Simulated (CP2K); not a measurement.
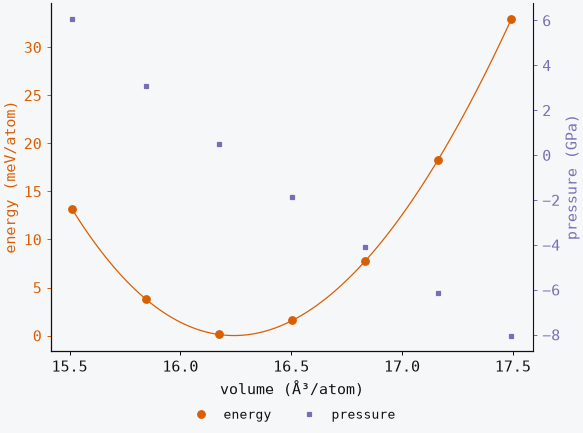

Plotted: energy and pressure against volume for MnAu, space group Pm-3m (No. 221).

Cell as given: a = 3.208 Å, b = 3.208 Å, c = 3.208 Å, α = 90.00°, β = 90.00°, γ = 90.00°; 2 atoms.

Method: DFT in Gaussian orbitals with a plane-wave density, collinear spins; energies at scaled volumes of the given cell, shape and fractions fixed, counted from the fit's minimum, third-order Birch-Murnaghan fit (CP2K 2026.2). Level: PBEsol, collinear spin.

```
         setting                                                                                                                        value
          k mesh                                                                                                                        8×8×8
     occupations                                                                                                                  Fermi–Dirac
  smearing width                                                                                                                      0.05 eV
      potentials                                                                   GTH PBE with UZH TZVP basis (short range sets on d metals)
  density cutoff                                                                                                                      6803 eV
program settings  ngrids 5, basis sets Au TZVP-MOLOPT-SR-GTH-q11, basis sets Mn TZVP-MOLOPT-SR-GTH-q15, cutoff ry 500 Ry, rel cutoff ry 60 Ry
```

Q: How stiff is the solid, and where is its volume at rest?

A: A third-order Birch–Murnaghan fit gives V0 = 16.24 Å³/atom, B0 = 121 GPa.

Q: Read off the course of the pressure.

A: It falls from 6.08 GPa at volume 15.51 Å³/atom to −8.04 GPa at 17.49 Å³/atom, and changes sign near 16.24 Å³/atom.

Note: spin-orbit coupling left out, heavy elements.

The computed values:

```tsv
volume (Å³/atom)	energy (meV/atom)	pressure (GPa)
15.51	13.12	6.08
15.84	3.76	3.08
16.17	0.14	0.48
16.50	1.59	-1.86
16.83	7.72	-4.08
17.16	18.30	-6.16
17.49	32.97	-8.04
```

Run time: the PBEsol equation of state behind this (2 atoms in its input) took 8.7 min of wall time on one thread of Arm Neoverse V1. The host was shared with other jobs.
